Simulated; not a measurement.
AlN (F-43m): how ε∞ follows the gap

The empty bands of AlN (F-43m) are shifted up rigidly by Δ, and ε∞ is computed for each shift.

Cell: a, b, c = 3.089, 3.089, 3.089 Å (primitive vectors), 2 atoms.

Method: PBE, independent particles, k-mesh 10×10×10 with interpolation inside its cells, Gaussian parameter 0.1 eV.

Launch of the response step: `dft run input.yaml --threads 4 --pin off --max-ram 8192MiB --backend cpu --events-out ev --progress --plain --runs-dir out`. The series took 10 s in all, on 4 threads of Intel(R) Xeon(R) Platinum 8488C (Sapphire Rapids) (shared host).

| Δ (eV) | ε∞ |
| --- | --- |
| 0.00 | 4.727 |
| 0.40 | 4.562 |
| 0.80 | 4.413 |
| 1.20 | ? |
| 1.60 | 4.152 |
| 2.00 | 4.037 |

With one effective transition at E₀ and fixed dipole strength, ε∞ − 1 = A/(E₀ + Δ), so 1/(ε∞ − 1) is linear in Δ.

Working, on the rows shown:

| x = Δ (eV) | y = 1/(ε∞ − 1) |
| --- | --- |
| 0 | 0.268312 |
| 0.4 | 0.280741 |
| 0.8 | 0.292997 |
| 1.6 | 0.317259 |
| 2 | 0.329272 |

Means: x̄ = 0.96, ȳ = 0.29772. Σ(x − x̄)(y − ȳ) = 0.08381, Σ(x − x̄)² = 2.752. Slope = 0.08381 / 2.752 = 0.03046; intercept = ȳ − slope · x̄ = 0.26848. Turned back into ε∞, the line misses the rows shown by at most 0.0023.

Q: Predict the last column of the withheld row from the fit.

A: At x = 1.2 the line gives y = 0.30503, that is 4.278. The run gave 4.277, so the interpolation is off by 0.0014, 0.2 % of the range in the table.

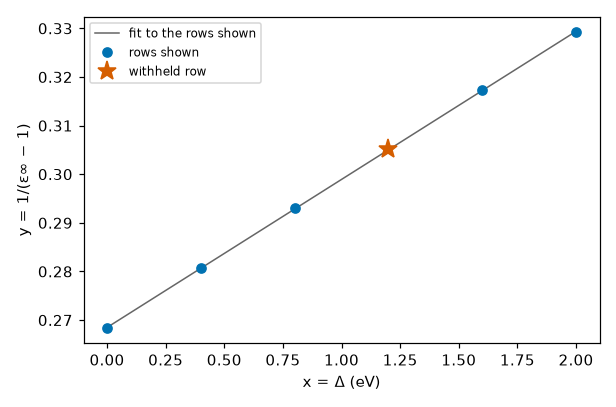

Refitted with all rows, the slope is 0.03047 and the intercept 0.26849. These give E₀ = intercept/slope = 8.8 eV, far above the least direct gap of 4.19 eV: most of the screening comes from transitions well over the edge. Over the first step ε∞ falls by 9 % per eV. Excitons are left out and so are local fields; PBE gaps are as a rule too small.
